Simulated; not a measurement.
# W2O5: a trial structure relaxed, part 3 of 3

Where does W2O5 go from the start given, structure listed in a database for this formula (Cmcm, No. 63)?

DFT PBE, scalar-relativistic, plane waves, PAW. The steps go on from the part before.

## Step 4: Relaxing cell and atoms

Contents of input.yaml:

```yaml
crystal:
  lattice:
    - [5.3955833027, 0.0, 0.0]
    - [0.0, 5.3955833027, 0.0]
    - [0.0, 0.0, 3.7568539708]
  atoms:
    - { symbol: W, position: [0.5, 0.5, 0.5] }
    - { symbol: W, position: [0.0, 0.0, 0.5] }
    - { symbol: O, position: [0.7543529686, 0.7543529686, 0.5] }
    - { symbol: O, position: [0.2456470314, 0.2456470314, 0.5] }
    - { symbol: O, position: [0.2456470314, 0.7543529686, 0.5] }
    - { symbol: O, position: [0.7543529686, 0.2456470314, 0.5] }
    - { symbol: O, position: [0.5, 0.5, 0.0] }
basis:
  ecutwfc: 420
kpoints:
  mp_grid: { grid: [8, 8, 10] }
hamiltonian:
  xc: pbe
scf:
  occupations: { method: gaussian, width: 0.1 }
output:
  forces: true
  stress: true
  eigenvalues: true
  write_density: true
  write_potential: true
  elf: true
  volumetric_format: npy
relax:
  adjacent_minimum: "off"
  f_tol: 0.01
  max_steps: 80
  cell: { stress_tol: 0.05 }
```

Command:

```sh
> dft run input.yaml --threads 1 --pin off --max-ram 2560MiB --backend cpu --events-out ev --progress --plain --runs-dir out
```

Output:

```text
Warning: RAYON_NUM_THREADS=1 ignored (pool sized by the plan → 1); use --threads N
Engine: dft, aarch64-unknown-linux-gnu
Pseudopotentials: kind: paw
Pseudopotential: W, paw, valence charge 14, recommended cutoff 420 eV (normal), W.paw
Pseudopotential: O, paw, valence charge 6, recommended cutoff 420 eV (normal), O.paw
Functional definition: PBE
  parameter kappa = 0.804
  parameter beta = 0.06672455060314922
  exchange = pbe_x(kappa = kappa, mu = beta*pi^2/3)
  correlation = pbe_c(beta = beta)
Crystal: 7 atoms, lattice volume = 109.371 Å³
Basis set: ecut = 420 eV, 2113 PW (Γ), exchange–correlation on 80×80×54 points (8 copies of the dense FFT grid, shifted against one another)
Bands: 36, of which v1, the nominal top of the filled ones, is band 29 counted from 1 (28 counted from 0)
Symmetry: 16 space group operations
Space group: P4/mmm (ITA 123), of the structure as read, at distance tolerance 4.8e-5 Å
k-points: 90 of 640
Non-local potential: W, projectors of the file, l = 0: 3, l = 1: 2, l = 2: 2, l = 3: 1
Non-local potential: O, projectors of the file, l = 0: 2, l = 1: 2, l = 2: 1
PAW form: soft (Blöchl's): semilocal exchange-correlation on the pseudo side does not see the compensation charge
PAW one-centre angular grid: W, 590 points (default); XC on 64 Gauss nodes
PAW one-centre angular grid: O, 110 points (default); XC on 64 Gauss nodes
Initial density: superposition of atomic densities (neutral atoms: chi_scale 0, normalization atom), corrected by the library's trained network
Initial wavefunctions: pseudopotential atomic-orbital guess
Functional: x = pbe(κ = 0.804, μ = 0.2195149727645171), c = pbe(β = 0.06672455060314922)
SCF iter   1: F=—  HF=-23607.818947 eV  |F-HF|=—  |Δ(HF+E_count)|=         —  Δρ=7.02e-3  dr2=7.18e-2  ethr=1.77e-3  ⟨swp⟩=5.7  Hψ=13052  notcnv=0
preconditioner: auto → LDOS  [metal: Δε(μ)=0.088 eV  Ē_g=10.495 eV  σ=0.100 eV  W_gap=0.46  n_scr=30 (ndim 8)  ℏωp=23.0 eV  f_vac=0.198  D(μ)=1.06/eV (n_scr^D=4)  β→1.0]
SCF iter   2: F=—  HF=-23607.841871 eV  |F-HF|=—  |Δ(HF+E_count)|=   2.29e-2  Δρ=1.27e-2  dr2=1.83e-1  ethr=1.24e-4  ⟨swp⟩=2.0  Hψ=6355  notcnv=0  defer=108
SCF iter   3: F=—  HF=-23607.807059 eV  |F-HF|=—  |Δ(HF+E_count)|=   3.48e-2  Δρ=2.67e-3  dr2=9.01e-3  ethr=1.24e-4  ⟨swp⟩=2.0  Hψ=5544  notcnv=0  defer=108
SCF iter   4: F=—  HF=-23607.805509 eV  |F-HF|=—  |Δ(HF+E_count)|=   1.55e-3  Δρ=6.08e-4  dr2=4.43e-4  ethr=1.55e-5  ⟨swp⟩=2.1  Hψ=4965  notcnv=0  defer=62
SCF iter   5: F=—  HF=-23607.805466 eV  |F-HF|=—  |Δ(HF+E_count)|=   4.35e-5  Δρ=4.19e-4  dr2=1.72e-4  ethr=7.64e-7  ⟨swp⟩=2.0  Hψ=4777  notcnv=0  defer=62
SCF iter   6: F=—  HF=-23607.805431 eV  |F-HF|=—  |Δ(HF+E_count)|=   3.50e-5  Δρ=5.15e-5  dr2=1.89e-6  ethr=2.97e-7  ⟨swp⟩=2.0  Hψ=4666  notcnv=0  defer=62
SCF iter   7: F=—  HF=-23607.805798 eV  |F-HF|=—  |Δ(HF+E_count)|=   3.67e-4  Δρ=1.30e-5  dr2=1.45e-7  ethr=3.26e-9  ⟨swp⟩=2.3  Hψ=5829  notcnv=0  defer=37
SCF iter   8: F=-23607.805798 eV  HF=-23607.805798 eV  |F-HF|=9.60e-10  |Δ(HF+E_count)|=   8.71e-9  Δρ=2.44e-6  dr2=2.21e-9  ethr=1.72e-10  ⟨swp⟩=13.4  Hψ=21771  notcnv=0
SCF 1 converged in 8 iterations: F = -23607.805798 eV  dr2 = 2.21e-9
relax step   1: F+E_penalty+E_count = -23607.80579806 eV  Δ(F+E_penalty+E_count) = +0.000e0 eV  max|allowed force component| = 4.139e-2 eV/Å  Δτ_max = 0.0000 Å  P = +0.034 GPa  Ω = 109.371 Å³  (8 SCF iters, dr2 threshold 1.00e-7 eV, accepted)
Crystal: 7 atoms, lattice volume = 109.434 Å³
Initial density: handed on by an earlier stage of this run
Initial wavefunctions: those handed on with the density
iter 1 solved again at ethr=1.44e-7 eV; its pass at ethr=3.10e-3 eV (dr2=8.37e-5 eV) is discarded
SCF iter   1: F=—  HF=-23607.805422 eV  |F-HF|=—  |Δ(HF+E_count)|=         —  Δρ=2.39e-4  dr2=8.63e-5  ethr=1.44e-7  ⟨swp⟩=2.0  Hψ=15296  notcnv=0
preconditioner: auto → LDOS  [metal: Δε(μ)=0.082 eV  Ē_g=10.556 eV  σ=0.100 eV  W_gap=0.44  n_scr=30 (ndim 8)  ℏωp=23.0 eV  f_vac=0.195  D(μ)=1.32/eV (n_scr^D=4)  β→1.0]
SCF iter   2: F=—  HF=-23607.805796 eV  |F-HF|=—  |Δ(HF+E_count)|=   3.74e-4  Δρ=3.20e-4  dr2=1.01e-4  ethr=1.44e-7  ⟨swp⟩=2.0  Hψ=5027  notcnv=0
SCF iter   3: F=—  HF=-23607.805778 eV  |F-HF|=—  |Δ(HF+E_count)|=   1.76e-5  Δρ=1.30e-4  dr2=1.68e-5  ethr=1.44e-7  ⟨swp⟩=2.0  Hψ=4876  notcnv=0
SCF iter   4: F=—  HF=-23607.805775 eV  |F-HF|=—  |Δ(HF+E_count)|=   3.38e-6  Δρ=2.19e-5  dr2=5.13e-7  ethr=2.90e-8  ⟨swp⟩=2.0  Hψ=4673  notcnv=0
SCF iter   5: F=-23607.805775 eV  HF=-23607.805775 eV  |F-HF|=4.43e-8  |Δ(HF+E_count)|=   7.55e-8  Δρ=7.09e-6  dr2=4.95e-8  ethr=3.60e-10  ⟨swp⟩=10.1  Hψ=21964  notcnv=0
SCF 2 converged in 5 iterations: F = -23607.805775 eV  dr2 = 4.95e-8
relax step   2: F+E_penalty+E_count = -23607.80577492 eV  Δ(F+E_penalty+E_count) = +2.314e-5 eV  max|allowed force component| = 1.521e-3 eV/Å  Δτ_max = 0.0009 Å  P = -0.004 GPa  Ω = 109.434 Å³  energy of the carried Pulay correction = -2.159e-4 eV  (5 SCF iters, dr2 threshold 2.09e-7 eV, accepted)
Initial wavefunctions: pseudopotential atomic-orbital guess (no wavefunctions were taken with the density)
iter 1 solved again at ethr=1.99e-8 eV; its pass at ethr=3.10e-3 eV (dr2=1.16e-5 eV) is discarded
SCF iter   1: F=—  HF=-23607.805611 eV  |F-HF|=—  |Δ(HF+E_count)|=         —  Δρ=1.50e-5  dr2=1.29e-7  ethr=1.99e-8  ⟨swp⟩=4.0  Hψ=23518  notcnv=0
preconditioner: auto → LDOS  [metal: Δε(μ)=0.082 eV  Ē_g=10.557 eV  σ=0.100 eV  W_gap=0.44  n_scr=30 (ndim 8)  ℏωp=23.0 eV  f_vac=0.195  D(μ)=1.33/eV (n_scr^D=4)  β→1.0]
SCF iter   2: F=—  HF=-23607.805979 eV  |F-HF|=—  |Δ(HF+E_count)|=   3.68e-4  Δρ=2.61e-5  dr2=6.07e-7  ethr=2.22e-10  ⟨swp⟩=3.4  Hψ=7664  notcnv=0
SCF iter   3: F=—  HF=-23607.805979 eV  |F-HF|=—  |Δ(HF+E_count)|=   1.20e-7  Δρ=6.38e-6  dr2=9.84e-9  ethr=2.22e-10  ⟨swp⟩=2.0  Hψ=5090  notcnv=0
SCF iter   4: F=—  HF=-23607.805979 eV  |F-HF|=—  |Δ(HF+E_count)|=   3.44e-9  Δρ=3.66e-6  dr2=5.07e-9  ethr=1.70e-11  ⟨swp⟩=1.3  Hψ=3264  notcnv=0
SCF iter   5: F=—  HF=-23607.805979 eV  |F-HF|=—  |Δ(HF+E_count)|=   1.02e-9  Δρ=3.59e-6  dr2=6.76e-9  ethr=8.74e-12  ⟨swp⟩=2.5  Hψ=5600  notcnv=0
SCF iter   6: F=—  HF=-23607.805979 eV  |F-HF|=—  |Δ(HF+E_count)|=  1.20e-10  Δρ=1.78e-6  dr2=1.40e-9  ethr=8.74e-12  ⟨swp⟩=2.0  Hψ=3360  notcnv=0
SCF iter   7: F=-23607.805979 eV  HF=-23607.805979 eV  |F-HF|=1.82e-11  |Δ(HF+E_count)|=  6.91e-11  Δρ=3.92e-7  dr2=6.50e-11  ethr=1.00e-12  ⟨swp⟩=6.0  Hψ=17657  notcnv=0
SCF 3 converged in 7 iterations: F = -23607.805979 eV  dr2 = 6.50e-11
relax step   3: F+E_penalty+E_count = -23607.80597899 eV  Δ(F+E_penalty+E_count) = -2.041e-4 eV  max|allowed force component| = 1.492e-3 eV/Å  Δτ_max = 0.0000 Å  P = -0.000 GPa  Ω = 109.434 Å³  stress off target by 9.39e-3 GPa  SCF on the basis re-selected at this cell (its energy is not comparable with the rows above)  (7 SCF iters)
basis re-selected at this cell: Δ(F+E_penalty+E_count) = -2.041e-4 eV, ΔP = +0.004 GPa vs the last step (what re-selecting the basis moved, of the pressure what is left beyond the Pulay correction that the steps carried, after the strain that the cell walked since its last selection, with what the two solves' SCF thresholds leave and, on support functions, any second-order correction that the steps lacked; it is no measure of the basis error at this ecutwfc). This SCF's stress stands 9.39e-3 GPa from its target on what of the cell is left free (relax.cell.stress_tol is 5.00e-2 GPa) and its largest allowed force component is 1.49e-3 eV/Å (relax.f_tol is 1.00e-2 eV/Å): within both
SCF converged after 7 iterations
Free energy (F): -23607.805979 eV
Harris-Foulkes:  -23607.805979 eV  (|F-HF|=1.82e-11)
Internal energy: -23607.799338 eV  (E = F + TS)
E sigma→0 (E₀):  -23607.802659 eV
Entropy (-TS):   -0.006640 eV (-0.949 meV/atom)
Fermi energy:    7.081377 eV
--- Per-component energies (eV) ---
  E_band       = -710.316418
  E_kinetic    = 1761.610595
  E_local      = -5211.289947  (includes V_loc(G=0)·N_el)
  E_nonlocal   = 236.836581
  E_hartree    = 1932.762459
  E_xc         = -894.841878
  E_vxc        = -937.281817  (∫ρ·V_xc dr)
  E_paw        = -17913.444655  (= ΣΔE_a)
  E_vpaw       = -425.729008  (= ΣTr[D̂ρ^β])
  E_aug_tail   = 0.012250  (compensation charges beyond the density's cutoff)
  E_ewald      = -3519.444745
  E_smearing   = -0.006640  (= −TS)
  E_closure    = 0.000000  (closes the sum)
  Σ components = -23607.805979   (vs F -23607.805979, Δ=0.00e0)
--- Forces (eV/Å), atoms counted from 1 ---
  atom   1  W      0.00000000     0.00000000     0.00000000
  atom   2  W      0.00000000    -0.00000000     0.00000000
  atom   3  O      0.00149162     0.00149162     0.00000000
  atom   4  O     -0.00149162    -0.00149162    -0.00000000
  atom   5  O     -0.00149162     0.00149162     0.00000000
  atom   6  O      0.00149162    -0.00149162    -0.00000000
  atom   7  O     -0.00000000    -0.00000000    -0.00000000
  max |Σ_I F_I| component: 1.73e-18 eV/Å
--- Stress (GPa, compression-positive) ---
        0.004008       0.000000      -0.000000
        0.000000       0.004008       0.000000
       -0.000000       0.000000      -0.009388
  P = ⅓ Tr σ = -0.0005 GPa (-0.005 kbar)
--- Band table (eV; the first three rows and the last of 90) ---
  k-point 0: bands = ["-68.9556", "-68.3512", "-33.2361", "-33.1933", "-33.1933", "-32.7740", "-32.7740", "-32.2868", "-13.0312", "-12.4992", "-12.1820", "-10.9345", "-10.9345", "-1.4656", "-1.1752", "0.1231", "2.1170", "2.1170", "2.4595", "2.4595", "2.5893", "3.7278", "3.7278", "3.9108", "4.1866", "4.3786", "4.3786", "5.1833", "5.4096", "6.4798", "6.6184", "6.6184", "10.0280", "10.0280", "11.2724", "11.3492"]
  k-point 1: bands = ["-68.9556", "-68.3512", "-33.2450", "-33.1928", "-33.1928", "-32.7738", "-32.7738", "-32.2891", "-12.9492", "-12.4477", "-12.1797", "-10.9311", "-10.9311", "-1.4641", "-1.1728", "0.1331", "1.7992", "1.7992", "2.2101", "2.5833", "2.5833", "3.5858", "3.7413", "3.7413", "4.1562", "4.3787", "4.3787", "5.4111", "5.4224", "6.4854", "6.8382", "6.8382", "10.0462", "10.0462", "11.2745", "11.3506"]
  k-point 2: bands = ["-68.9555", "-68.3511", "-33.2680", "-33.1916", "-33.1916", "-32.7734", "-32.7734", "-32.2949", "-12.8007", "-12.2257", "-12.1737", "-10.9222", "-10.9222", "-1.4604", "-1.1683", "0.1596", "1.0917", "1.2844", "1.2844", "2.6890", "2.6890", "3.1430", "3.7002", "3.7002", "4.0766", "4.3806", "4.3806", "5.4145", "6.0345", "6.5002", "7.3743", "7.3743", "10.1356", "10.1356", "11.2801", "11.3542"]
  k-point 89: bands = ["-68.9553", "-68.3507", "-33.3276", "-33.1893", "-33.1893", "-32.7717", "-32.7717", "-32.3102", "-12.4053", "-12.3835", "-11.1665", "-10.9314", "-10.9314", "-1.8195", "-1.3497", "-1.2501", "0.3371", "0.3371", "1.9288", "2.3075", "3.0860", "3.3056", "3.3056", "3.4083", "3.4083", "3.4774", "3.5663", "3.5663", "8.3702", "8.3702", "8.4131", "9.4628", "10.2340", "10.8570", "10.8570", "11.5575"]
--- Relaxed structure (2 steps of the walk, 2 accepted, 1 SCFs on fresh bases) ---
  F+E_penalty+E_count = -23607.80597899 eV   max|allowed force component| = 1.492e-3 eV/Å   (the final SCF, on the basis selected at the relaxed cell)
  cell:  # Å, volume = 109.4337 Å³
    - [5.395088245108284, -6.790397581592902e-36, 0.0]
    - [0.0, 5.395088245108284, 0.0]
    - [0.0, 0.0, 3.759707853261758]
  atoms:
    - { symbol: W, position: [0.5, 0.5, 0.5000000000000001] }
    - { symbol: W, position: [2.8706076053589923e-21, 1.1154551303467753e-36, 0.5000000000000001] }
    - { symbol: O, position: [0.7544764818448589, 0.7544764818448589, 0.5000000000000001] }
    - { symbol: O, position: [0.24552351815514104, 0.24552351815514104, 0.5000000000000001] }
    - { symbol: O, position: [0.24552351815514104, 0.7544764818448589, 0.5000000000000001] }
    - { symbol: O, position: [0.7544764818448589, 0.24552351815514104, 0.5000000000000001] }
    - { symbol: O, position: [0.5, 0.5, 0.0] }
```

Run time: 74 s. Hardware: 1 thread of Arm Neoverse V1, shared host; peak memory 0.54 GiB.

The steps of the relaxation:

| step | energy from step 1 (eV/cell) | largest force component (eV/Å) | pressure (GPa) | volume (Å³) |
| --- | --- | --- | --- | --- |
| 1 | 0.0000 | 0.0414 | 0.03 | 109.37 |
| 2 | 0.0000 | 0.0015 | 0.00 | 109.43 |
| 3 | -0.0002 | 0.0015 | 0.00 | 109.43 |

Step 1 is the start. Step 3 repeats the geometry before it on a plane-wave basis chosen anew for that cell, so its energy need not be comparable with the rows above.

|  | before | after | change |
| --- | --- | --- | --- |
| a (Å) | 5.396 | 5.395 | 0.0 % |
| b (Å) | 5.396 | 5.395 | 0.0 % |
| c (Å) | 3.757 | 3.760 | +0.1 % |
| volume (Å³/atom) | 15.62 | 15.63 | +0.1 % |
| shortest distance (Å) | 1.874 | 1.873 | -0.1 % |
| space group (0.01 Å) | P4/mmm | P4/mmm | same |

The run keeps the 16 symmetry operations of the start, so it could not have lowered the symmetry.

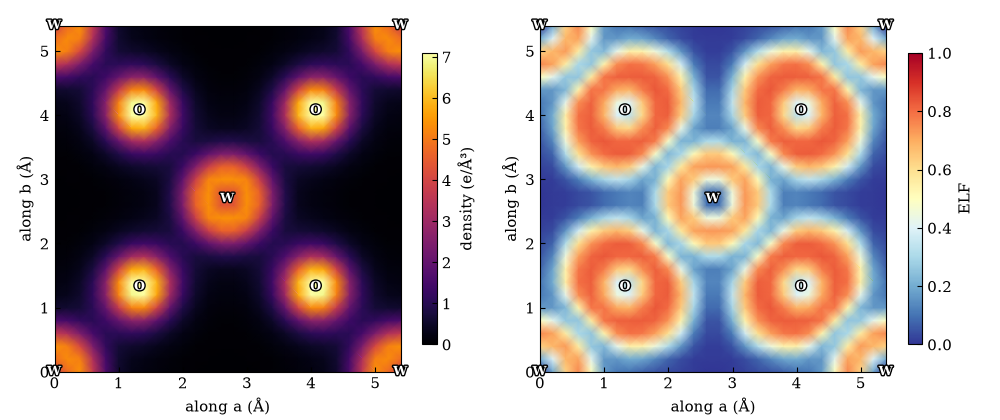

Density (left) and ELF (right) in a lattice plane of the grid's cell (edges 5.40 and 5.40 Å, at 0.500 of the third edge), which holds W and O. Only atoms in the plane are labelled. Both are smooth fields of the valence electrons: close to the nuclei they are not physical.

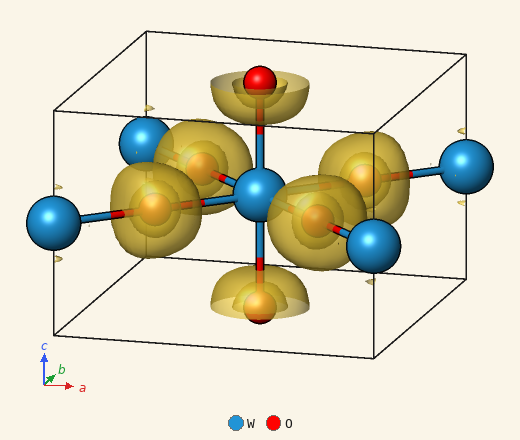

Surface of ELF = 0.76, drawn in one cell.

Maxima of ELF outside the ion cores: 0.83 beside O, off the lines to its neighbours, 0.6 Å from O; 0.82 in the shell around O, 0.6 Å from O; 0.68 beside W, off the lines to its neighbours, 1.7 Å from W.

## Step 5: Results

What follows sums up all 3 parts. Changes of volume or cell count from the first structure of part 1.

Formation energies count from the elements, computed with the same settings in runs not shown here.

| quantity | value |
| --- | --- |
| cell | a = 5.395 Å, b = 5.395 Å, c = 3.760 Å, α = 90.00°, β = 90.00°, γ = 90.00° |
| space group | P4/mmm (No. 123) |
| volume | 15.63 Å³/atom |
| gap on the mesh | none (metal) |
| formation energy from the elements | -1.902 eV/atom |

**Reading.** The structure ended in another space group than at the start: Cmcm to P4/mmm. With -1.90 eV/atom it lies under the elements, which doesn't yet make it stable against other compounds of them. The runs treat W without spin-orbit coupling. Spin polarisation is off in the runs that give these values; a magnetic solution could lie lower.
